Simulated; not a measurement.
# The hydrogen interstitial H_i (bond centre, by O) in HfO2 (P2_1/c) at charge 0

Wanted: the geometry of H_i (bond centre, by O) at charge 0 in HfO2 (P2_1/c), and the states that it brings. We take a cell of 24 host atoms with 1 H put in.

Method: plane-wave PAW DFT, PBEsol; relaxation and single points of a defect supercell.

## (1) The structure

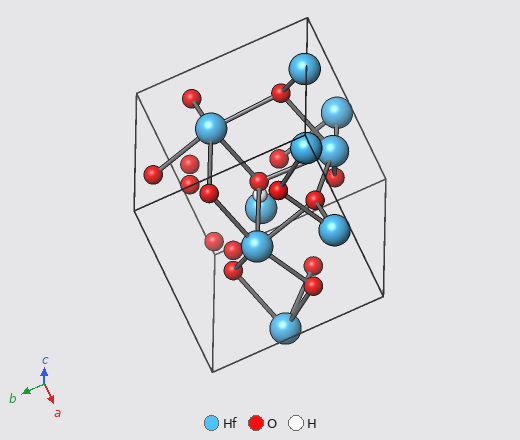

The cell as given, from a free direction (hafnium blue, oxygen red, hydrogen white). Bonds to atoms that aren't drawn are left out. Some periodic images of atoms are drawn too.

The cell holds 25 atoms: 8 Hf, 16 O and 1 H. Cell: a = 7.389 Å, b = 6.692 Å, c = 7.265 Å, α = 63.8°, β = 65.4°, γ = 61.9°. It derives from HfO2 (space group P2_1/c). Nearest the centre at fractional (0.959, 0.197, 0.440): H25 at 0.00 Å, O14 at 1.07 Å, Hf5 at 1.07 Å, O9 at 2.16 Å, O11 at 2.19 Å, O18 at 2.28 Å, Hf8 at 2.65 Å, O19 at 2.71 Å.

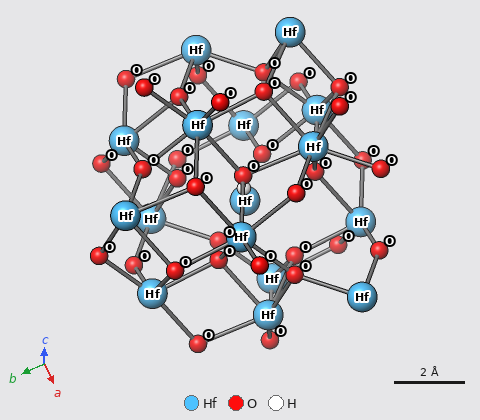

The atoms within 5 Å of the centre.

Screening for the image-charge correction: ε∞ = (5.04, 5.07, 4.75) along x, y and z, ε0 = principal values (14.94, 18.84, 20.97), from a response run on this crystal (DFPT, PBEsol) at that run's own cell.

The cell's shortest repeat is 6.7 Å.

The total moment is held at 1 μB.

## (2) Relaxing the atoms, PBEsol

Each atom starts 0.03 Å or so off its site in a random direction. Forces are taken at one point at (¼, ¼, ¼). The electron count is odd, so at least one spin is unpaired; this run locks the moment at 1 μB.

q0_M1.relax/input.yaml

```yaml
crystal:
  lattice:
    - [-0.87817715, 5.17753054, 5.19733711]
    - [4.21788499, 0.0, 5.19568874]
    - [5.09606214, 5.17753054, -0.00164837]
  atoms:
    - { symbol: Hf, position: [0.44402726, 0.2641598, 0.01299482] }
    - { symbol: Hf, position: [0.94402726, 0.7641598, 0.51299482] }
    - { symbol: Hf, position: [0.01299482, 0.77881812, 0.94402726] }
    - { symbol: Hf, position: [0.51299482, 0.27881812, 0.44402726] }
    - { symbol: Hf, position: [0.05597274, 0.2358402, 0.48700518] }
    - { symbol: Hf, position: [0.55597274, 0.7358402, 0.98700518] }
    - { symbol: Hf, position: [0.48700518, 0.72118188, 0.55597274] }
    - { symbol: Hf, position: [0.98700518, 0.22118188, 0.05597274] }
    - { symbol: O, position: [0.13734335, 0.84267849, 0.60445325] }
    - { symbol: O, position: [0.63734335, 0.34267849, 0.10445325] }
    - { symbol: O, position: [0.10445325, 0.41552491, 0.13734335] }
    - { symbol: O, position: [0.60445325, 0.91552491, 0.63734335] }
    - { symbol: O, position: [0.36265665, 0.65732151, 0.89554675] }
    - { symbol: O, position: [0.86265665, 0.15732151, 0.39554675] }
    - { symbol: O, position: [0.39554675, 0.08447509, 0.36265665] }
    - { symbol: O, position: [0.89554675, 0.58447509, 0.86265665] }
    - { symbol: O, position: [0.30347664, 0.03730579, 0.03398928] }
    - { symbol: O, position: [0.80347664, 0.53730579, 0.53398928] }
    - { symbol: O, position: [0.03398928, 0.12522829, 0.80347664] }
    - { symbol: O, position: [0.53398928, 0.62522829, 0.30347664] }
    - { symbol: O, position: [0.19652336, 0.46269421, 0.46601072] }
    - { symbol: O, position: [0.69652336, 0.96269421, 0.96601072] }
    - { symbol: O, position: [0.46601072, 0.37477171, 0.69652336] }
    - { symbol: O, position: [0.96601072, 0.87477171, 0.19652336] }
  supercell: [1, 1, 1]
  defects:
    - { interstitial: { symbol: H, position: [0.959264, 0.197493, 0.44044] } }
basis:
  ecutwfc: 420
  xc_grid: 2
hamiltonian:
  xc: pbesol
  pseudopotentials: { kind: paw, paw: { folder: soft_1 }, xc_functional: pbe }
kpoints:
  mp_grid: { grid: [1, 1, 1], shift: [0.25, 0.25, 0.25] }
magnetization:
  spin_polarized: true
  initial_magnetization: 1
  spin_locking: { lock_magnetization: hard }
scf:
  occupations: { method: fixed }
  max_iter: 100
output:
  forces: true
  charged_corrections:
    epsilon: [[5.04, 0.0, 0.14], [0.0, 5.07, 0.0], [0.14, 0.0, 4.75]]
    static_epsilon: [[20.65, 0.0, 1.35], [0.0, 18.84, 0.0], [1.35, 0.0, 15.26]]
relax:
  f_tol: 0.03
  max_steps: 80
  random_displacement: { amplitude: 0.03, seed: 8301 }
checkpoint:
  write: "../q0_M1.relax.run"
  compress: false
  write_wavefunctions: true
  write_every: 100000
```

Launch:

```
> dft run input.yaml --threads 4 --pin off --max-ram 15073MiB --backend cpu --events-out ev --progress --plain --runs-dir out
```

Numbers of over 12 decimals in the logs are rounded to 6 here.

The log of the run:

```text
[... repeated set-up lines and file paths are left out, and long positions are rounded to six places ...]
Engine: dft, aarch64-unknown-linux-gnu
Pseudopotentials: kind: paw
Pseudopotential: Hf, paw, valence charge 26, recommended cutoff 420 eV (normal), soft_1/Hf.paw
Pseudopotential: O, paw, valence charge 6, recommended cutoff 420 eV (normal), soft_1/O.paw
Pseudopotential: H, paw, valence charge 1, recommended cutoff 420 eV (normal), soft_1/H.paw
Functional definition: PBEsol
  exchange = pbesol_x
  correlation = pbesol_c
Crystal: 25 atoms, lattice volume = 274.249 Å³
Basis set: ecut = 420 eV, 5373 PW (Γ), exchange–correlation on 100×90×100 points (8 copies of the dense FFT grid, shifted against one another)
Bands: 184, of which v1, the nominal top of the filled ones, is band 153 counted from 1 (152 counted from 0)
Symmetry: 1 space group operations
k-points: 1
Non-local potential: Hf, projectors of the file, l = 0: 3, l = 1: 2, l = 2: 2, l = 3: 3
Non-local potential: O, projectors of the file, l = 0: 2, l = 1: 2, l = 2: 1
Non-local potential: H, projectors of the file, l = 0: 2, l = 1: 1
PAW form: soft (Blöchl's): semilocal exchange-correlation on the pseudo side does not see the compensation charge
PAW frozen core: Hf, regenerated for the run's functional, and the local potential with it (the file was generated under x = pbe(κ = 0.804, μ = 0.219515), c = pbe(β = 0.066725))
PAW frozen core: O, regenerated for the run's functional, and the local potential with it (the file was generated under x = pbe(κ = 0.804, μ = 0.219515), c = pbe(β = 0.066725))
PAW one-centre angular grid: Hf, 590 points (default); XC on 64 Gauss nodes
PAW one-centre angular grid: O, 110 points (default); XC on 64 Gauss nodes
PAW one-centre angular grid: H, 110 points (default); XC on 64 Gauss nodes
Initial density: superposition of atomic densities (chi_scale 0.1, normalization cell, long waves kept (reshape's long-wave potential 0.03 eV rms))
Starting moments: Σ|m| = 1 μB on 25 of 25 sites
Initial wavefunctions: pseudopotential atomic-orbital guess
Functional: x = pbesol(κ = 0.804, μ = 0.123457), c = pbesol(β = 0.046)
SCF iter   1: F=—  HF=-133818.728448 eV  |F-HF|=—  |Δ(HF+E_count)|=         —  Δρ=5.47e-2 (↑5.47e-2 ↓5.35e-2)  dr2=2.83e1  dr2_m=1.97e-1  M=1.000 μB ∫|m|=1.032 μB  β_m=0.30  ethr=3.10e-3  ⟨swp⟩=4.0  Hψ=1274  notcnv=0  defer=58
preconditioner: auto → Resta (q_TF=auto, 2.777 Å⁻¹)  ε∞=5.0  [insulator: Δε(μ)=0.641 eV  Ē_g=19.132 eV  n_scr=100 (ndim 8)  ℏωp=38.1 eV  f_vac=0.008  ε∞_Penn≈5.0]
spin=Collinear: Resta preconditioning applied to the charge; magnetization (m = ρ↑ − ρ↓) channel mixes plain (no charge-response kernel on spin).
SCF iter   2: F=—  HF=-133813.642050 eV  |F-HF|=—  |Δ(HF+E_count)|=    5.09e0  Δρ=3.32e-2 (↑3.32e-2 ↓3.20e-2)  dr2=1.02e1  dr2_m=1.13e-1  M=1.000 μB ∫|m|=1.030 μB  β_m=0.47  ethr=3.10e-3  ⟨swp⟩=3.0  Hψ=671  notcnv=0  defer=52
SCF iter   3: F=—  HF=-133810.871542 eV  |F-HF|=—  |Δ(HF+E_count)|=    2.77e0  Δρ=1.30e-2 (↑1.30e-2 ↓1.26e-2)  dr2=1.89e0  dr2_m=9.79e-3  M=1.000 μB ∫|m|=1.025 μB  β_m=0.53  ethr=3.10e-3  ⟨swp⟩=2.5  Hψ=567  notcnv=0  defer=56
SCF iter   4: F=—  HF=-133810.395839 eV  |F-HF|=—  |Δ(HF+E_count)|=   4.76e-1  Δρ=4.63e-3 (↑4.63e-3 ↓4.25e-3)  dr2=2.04e-1  dr2_m=3.02e-3  M=1.000 μB ∫|m|=1.028 μB  β_m=0.76  ethr=6.20e-4  ⟨swp⟩=3.0  Hψ=682  notcnv=0  defer=59
SCF iter   5: F=—  HF=-133810.478882 eV  |F-HF|=—  |Δ(HF+E_count)|=   8.30e-2  Δρ=2.56e-3 (↑2.56e-3 ↓2.20e-3)  dr2=6.80e-2  dr2_m=9.09e-4  M=1.000 μB ∫|m|=1.033 μB  β_m=0.68  ethr=6.68e-5  ⟨swp⟩=3.0  Hψ=868  notcnv=0  defer=59
SCF iter   6: F=—  HF=-133810.453043 eV  |F-HF|=—  |Δ(HF+E_count)|=   2.58e-2  Δρ=5.78e-4 (↑5.64e-4 ↓5.78e-4)  dr2=4.29e-3  dr2_m=6.61e-5  M=1.000 μB ∫|m|=1.034 μB  β_m=0.72  ethr=2.23e-5  ⟨swp⟩=3.0  Hψ=883  notcnv=0  defer=59
SCF iter   7: F=—  HF=-133810.455114 eV  |F-HF|=—  |Δ(HF+E_count)|=   2.07e-3  Δρ=3.43e-4 (↑3.43e-4 ↓3.40e-4)  dr2=1.20e-3  dr2_m=8.29e-6  M=1.000 μB ∫|m|=1.035 μB  β_m=0.68  ethr=1.41e-6  ⟨swp⟩=3.0  Hψ=654  notcnv=0  defer=59
SCF iter   8: F=—  HF=-133810.455286 eV  |F-HF|=—  |Δ(HF+E_count)|=   1.72e-4  Δρ=1.93e-4 (↑1.93e-4 ↓1.80e-4)  dr2=4.19e-4  dr2_m=2.06e-6  M=1.000 μB ∫|m|=1.035 μB  β_m=0.83  ethr=3.93e-7  ⟨swp⟩=2.0  Hψ=623  notcnv=0  defer=59
SCF iter   9: F=—  HF=-133810.455636 eV  |F-HF|=—  |Δ(HF+E_count)|=   3.50e-4  Δρ=5.66e-5 (↑5.61e-5 ↓5.66e-5)  dr2=3.20e-5  dr2_m=8.55e-8  M=1.000 μB ∫|m|=1.035 μB  β_m=0.85  ethr=1.37e-7  ⟨swp⟩=2.0  Hψ=622  notcnv=0  defer=59
SCF iter  10: F=-133810.455649 eV  HF=-133810.455656 eV  |F-HF|=6.68e-6  |Δ(HF+E_count)|=   1.92e-5  Δρ=3.61e-5 (↑3.61e-5 ↓3.18e-5)  dr2=1.04e-5  dr2_m=1.00e-7  M=1.000 μB ∫|m|=1.035 μB  ethr=7.38e-9  ⟨swp⟩=5.0  Hψ=1396  notcnv=0
SCF 1 converged in 10 iterations: F = -133810.455649 eV  dr2 = 1.04e-5
  greatest PAW one-centre occupation: 0.999 electrons in one spin orbital (limit 2), on the Hf atom at site 7 (counted from 0), in its partial waves of l = 3
relax step   1: F+E_penalty+E_count = -133810.45564895 eV  Δ(F+E_penalty+E_count) = +0.000e0 eV  max|allowed force component| = 2.843e1 eV/Å  Δτ_max = 0.0000 Å  (10 SCF iters, dr2 threshold 2.25e-5 eV, accepted)
[... the SCF cycles and remarks between the steps are left out from here to the last step ...]
relax step   2: F+E_penalty+E_count = -133817.64446089 eV  Δ(F+E_penalty+E_count) = -7.189e0 eV  max|allowed force component| = 8.631e0 eV/Å  Δτ_max = 0.1983 Å  (7 SCF iters, dr2 threshold 1.00e-4 eV, accepted)
relax step   3: F+E_penalty+E_count = -133819.66377008 eV  Δ(F+E_penalty+E_count) = -2.019e0 eV  max|allowed force component| = 2.601e0 eV/Å  Δτ_max = 0.1975 Å  (7 SCF iters, dr2 threshold 1.00e-4 eV, accepted)
relax step   4: F+E_penalty+E_count = -133820.09921369 eV  Δ(F+E_penalty+E_count) = -4.354e-1 eV  max|allowed force component| = 1.346e0 eV/Å  Δτ_max = 0.1949 Å  (7 SCF iters, dr2 threshold 1.00e-4 eV, accepted)
relax step   5: F+E_penalty+E_count = -133820.32130724 eV  Δ(F+E_penalty+E_count) = -2.221e-1 eV  max|allowed force component| = 1.558e0 eV/Å  Δτ_max = 0.1949 Å  (7 SCF iters, dr2 threshold 1.00e-4 eV, accepted)
relax step   6: F+E_penalty+E_count = -133820.64555298 eV  Δ(F+E_penalty+E_count) = -3.242e-1 eV  max|allowed force component| = 9.861e-1 eV/Å  Δτ_max = 0.2000 Å  (7 SCF iters, dr2 threshold 1.00e-4 eV, accepted)
relax step   7: F+E_penalty+E_count = -133820.84832474 eV  Δ(F+E_penalty+E_count) = -2.028e-1 eV  max|allowed force component| = 3.738e-1 eV/Å  Δτ_max = 0.1973 Å  (7 SCF iters, dr2 threshold 1.00e-4 eV, accepted)
[...]
relax step  21: F+E_penalty+E_count = -133821.69131656 eV  Δ(F+E_penalty+E_count) = +2.435e-3 eV  max|allowed force component| = 3.131e-1 eV/Å  Δτ_max = 0.2000 Å  (6 SCF iters, dr2 threshold 2.78e-5 eV, rejected (line search))
relax step  22: F+E_penalty+E_count = -133821.72886081 eV  Δ(F+E_penalty+E_count) = -3.511e-2 eV  max|allowed force component| = 8.926e-2 eV/Å  Δτ_max = 0.0957 Å  (9 SCF iters, accepted)
relax step  23: F+E_penalty+E_count = -133821.72902267 eV  Δ(F+E_penalty+E_count) = -1.619e-4 eV  max|allowed force component| = 6.771e-2 eV/Å  Δτ_max = 0.0375 Å  (8 SCF iters, accepted)
SCF iter   1: F=—  HF=-133821.730929 eV  |F-HF|=—  |Δ(HF+E_count)|=         —  Δρ=5.79e-4 (↑5.79e-4 ↓5.70e-4)  dr2=1.62e-3  dr2_m=1.71e-5  M=1.000 μB ∫|m|=1.067 μB  β_m=0.30  ethr=3.73e-6  ⟨swp⟩=5.0  Hψ=799  notcnv=0  defer=59
SCF iter   2: F=—  HF=-133821.730740 eV  |F-HF|=—  |Δ(HF+E_count)|=   1.90e-4  Δρ=4.06e-4 (↑4.06e-4 ↓3.99e-4)  dr2=7.52e-4  dr2_m=8.92e-6  M=1.000 μB ∫|m|=1.067 μB  β_m=0.59  ethr=5.30e-7  ⟨swp⟩=1.5  Hψ=409  notcnv=0  defer=59
SCF iter   3: F=—  HF=-133821.730619 eV  |F-HF|=—  |Δ(HF+E_count)|=   1.21e-4  Δρ=8.78e-5 (↑8.78e-5 ↓8.35e-5)  dr2=4.26e-5  dr2_m=2.54e-7  M=1.000 μB ∫|m|=1.067 μB  β_m=0.65  ethr=2.47e-7  ⟨swp⟩=2.0  Hψ=606  notcnv=0  defer=59
SCF iter   4: F=—  HF=-133821.730606 eV  |F-HF|=—  |Δ(HF+E_count)|=   1.27e-5  Δρ=3.23e-5 (↑3.23e-5 ↓3.21e-5)  dr2=8.56e-6  dr2_m=2.43e-8  M=1.000 μB ∫|m|=1.067 μB  β_m=0.74  ethr=1.40e-8  ⟨swp⟩=2.0  Hψ=554  notcnv=0  defer=55
SCF iter   5: F=—  HF=-133821.730605 eV  |F-HF|=—  |Δ(HF+E_count)|=   8.70e-7  Δρ=8.17e-6 (↑8.17e-6 ↓7.97e-6)  dr2=6.82e-7  dr2_m=2.45e-9  M=1.000 μB ∫|m|=1.067 μB  β_m=0.71  ethr=2.81e-9  ⟨swp⟩=2.0  Hψ=604  notcnv=0  defer=55
SCF iter   6: F=—  HF=-133821.730605 eV  |F-HF|=—  |Δ(HF+E_count)|=   8.16e-8  Δρ=4.97e-6 (↑4.97e-6 ↓4.80e-6)  dr2=2.18e-7  dr2_m=8.81e-10  M=1.000 μB ∫|m|=1.067 μB  β_m=0.73  ethr=3.28e-11  ⟨swp⟩=6.0  Hψ=1740  notcnv=0
SCF iter   7: F=-133821.730605 eV  HF=-133821.730605 eV  |F-HF|=9.90e-9  |Δ(HF+E_count)|=   1.50e-8  Δρ=2.13e-6 (↑2.12e-6 ↓2.13e-6)  dr2=4.71e-8  dr2_m=1.36e-10  M=1.000 μB ∫|m|=1.067 μB  ethr=3.28e-11  ⟨swp⟩=6.0  Hψ=1380  notcnv=0
SCF 24 converged in 7 iterations: F = -133821.730605 eV  dr2 = 4.71e-8
relax step  24: F+E_penalty+E_count = -133821.73060517 eV  Δ(F+E_penalty+E_count) = -1.583e-3 eV  max|allowed force component| = 2.820e-2 eV/Å  Δτ_max = 0.0131 Å  (7 SCF iters, accepted)
NSCF: frozen V_eff on 1 k-points
the band table was solved once a step of the walk had ended and its energy, with any forces and stress, was formed, with the checks that follow a solve (1557 applications of the Hamiltonian). They found nothing against the state; [...]
SCF converged after 7 iterations
Stability checked in part: among states of this total moment the steps that led to this state did not find it unstable. No probe was made; neither looks for a lower state of another moment (fixed_total_moment; see scf.lower_state_search)
Magnetization: 1.0000 μB (153.0000 up, 152.0000 down)
Absolute magnetization: 1.0797 μB (∫|ρ↑−ρ↓|, with the PAW one-centre terms)
Spin contamination: 0.0013 ħ² per cell (⟨S²⟩ above its minimum at these occupations)
Per-site moments (μB) at R_I (Å): [(0.020895, 0.848903), (0.040597, 0.843598), (0.010518, 0.836743), [... 22 left out ...]
Free energy (F): -133821.730605 eV
Harris-Foulkes:  -133821.730605 eV  (|F-HF|=9.90e-9)
Internal energy: -133821.730605 eV  (E = F + TS)
E sigma→0 (E₀):  -133821.730605 eV
Fermi energy:    17.031395 (↑ 17.031395, ↓ 12.895655) eV
--- Per-component energies (eV) ---
  E_band       = -271.477302
  E_kinetic    = 5962.491363
  E_local      = -58835.262890  (includes V_loc(G=0)·N_el)
  E_nonlocal   = 1409.444401
  E_hartree    = 27959.645393
  E_xc         = -3256.816061
  E_vxc        = -3501.004622  (∫ρ·V_xc dr)
  E_paw        = -63145.695782  (= ΣΔE_a)
  E_vpaw       = -1226.444942  (= ΣTr[D̂ρ^β])
  E_aug_tail   = 0.012211  (compensation charges beyond the density's cutoff)
  E_ewald      = -43926.122296
  E_core_change = 10.573056  (= ΣΔE_core)
  E_smearing   = -0.000000  (= −TS)
  E_closure    = -0.000000  (closes the sum)
  Σ components = -133821.730605   (vs F -133821.730605, Δ=0.00e0)
--- Forces (eV/Å), atoms counted from 1 ---
  atom   1  Hf    -0.00312007    -0.00743895     0.00618706
  atom   2  Hf     0.00578918    -0.00806262    -0.00090920
  atom   3  Hf    -0.00058996     0.00993991     0.00652967
  atom   4  Hf    -0.01769393     0.00970741    -0.00745674
  atom   5  Hf    -0.00546648     0.00175203     0.00045716
  atom   6  Hf     0.00841675     0.00474932    -0.01430286
  atom   7  Hf    -0.01374427    -0.00579923    -0.00493544
  atom   8  Hf     0.00861337    -0.00584192     0.00938360
  atom   9  O     -0.00172781     0.00984157     0.00506522
  atom  10  O     -0.00708875     0.00680054    -0.00308104
  atom  11  O     -0.00464177    -0.00111874     0.00624741
  atom  12  O     -0.00924198    -0.00298112     0.00631659
  atom  13  O      0.01096271    -0.01346705    -0.01514630
  atom  14  O      0.00787017     0.00432408     0.00325903
  atom  15  O      0.02820038     0.00769193     0.00458796
  atom  16  O      0.00516905     0.00218022    -0.00125106
  atom  17  O     -0.00592975     0.00264066    -0.00564438
  atom  18  O      0.00448984    -0.00279403     0.00389907
  atom  19  O     -0.01372950    -0.00388479    -0.00833849
  atom  20  O     -0.00000002    -0.00899744     0.00565835
  atom  21  O      0.01351260    -0.00186993    -0.00422302
  atom  22  O      0.00236583     0.00115331     0.00409909
  atom  23  O     -0.00562224     0.00041146     0.00295929
  atom  24  O     -0.00544501     0.00173190    -0.00629562
  atom  25  H     -0.00128252    -0.00076971     0.00693774
  max |Σ_I F_I| component: 1.01e-4 eV/Å
--- Band table (eV) ---
  k-point 0 ↑: bands = ["-47.3072", "-47.1088", "-47.0803", "-47.0753", [... 176 left out ...] "21.4125", "21.5216", "21.7931", "21.8783"]
  k-point 0 ↓: bands = ["-47.3048", "-47.0663", "-47.0585", "-47.0544", [... 176 left out ...] "21.4606", "21.5910", "21.8405", "21.9208"]
--- Relaxed structure (24 steps of the walk, 23 accepted, 0 SCFs on fresh bases) ---
  F+E_penalty+E_count = -133821.73060517 eV   max|allowed force component| = 2.820e-2 eV/Å
  atoms:
    - { symbol: Hf, position: [0.448791, 0.253869, 0.023472] }
    - { symbol: Hf, position: [0.954599, 0.749169, 0.514654] }
    - { symbol: Hf, position: [0.014322, 0.771012, 0.947682] }
    - { symbol: Hf, position: [0.520040, 0.249601, 0.461037] }
    - { symbol: Hf, position: [0.077681, 0.216984, 0.491419] }
    - { symbol: Hf, position: [0.565189, 0.726555, 0.985096] }
    - { symbol: Hf, position: [0.482866, 0.718677, 0.579347] }
    - { symbol: Hf, position: [0.995180, 0.203822, 0.064036] }
    - { symbol: O, position: [0.147946, 0.828984, 0.609861] }
    - { symbol: O, position: [0.637684, 0.339379, 0.117457] }
    - { symbol: O, position: [0.105668, 0.406678, 0.143873] }
    - { symbol: O, position: [0.615294, 0.893594, 0.652894] }
    - { symbol: O, position: [0.366223, 0.647070, 0.907450] }
    - { symbol: O, position: [0.868154, 0.143172, 0.406408] }
    - { symbol: O, position: [0.419431, 0.060666, 0.351290] }
    - { symbol: O, position: [0.903069, 0.570217, 0.869415] }
    - { symbol: O, position: [0.309968, 0.007622, 0.061049] }
    - { symbol: O, position: [0.810557, 0.518817, 0.545456] }
    - { symbol: O, position: [0.045130, 0.113731, 0.812929] }
    - { symbol: O, position: [0.589235, 0.600782, 0.307353] }
    - { symbol: O, position: [0.214880, 0.462145, 0.448807] }
    - { symbol: O, position: [0.703677, 0.962666, 0.952125] }
    - { symbol: O, position: [0.453723, 0.372120, 0.704781] }
    - { symbol: O, position: [0.954008, 0.868945, 0.202211] }
    - { symbol: H, position: [0.736256, 0.524985, 0.325433] }
```

It took 87 s on 4 threads of Arm Neoverse V2, shared host; peak memory 0.95 GiB.

(Continued in part 2 of 2.)

[Logs are printed without paths, hosts, clocks, repeated set-up lines and the standing remarks that a program may print on its own settings, such as how far it seeks lower states.]

[Hosts, paths, dates, database ids (printed as entryN), source tags and the programs' standing remarks are cut or masked in the printed files.]

[A defect's name tells the site on which it was built; relaxed atoms can leave that site.]

[For some hosts the program warned that the k-mesh of the response run may be too coarse for force constants and the static dielectric constant; such warnings are not shown here.]
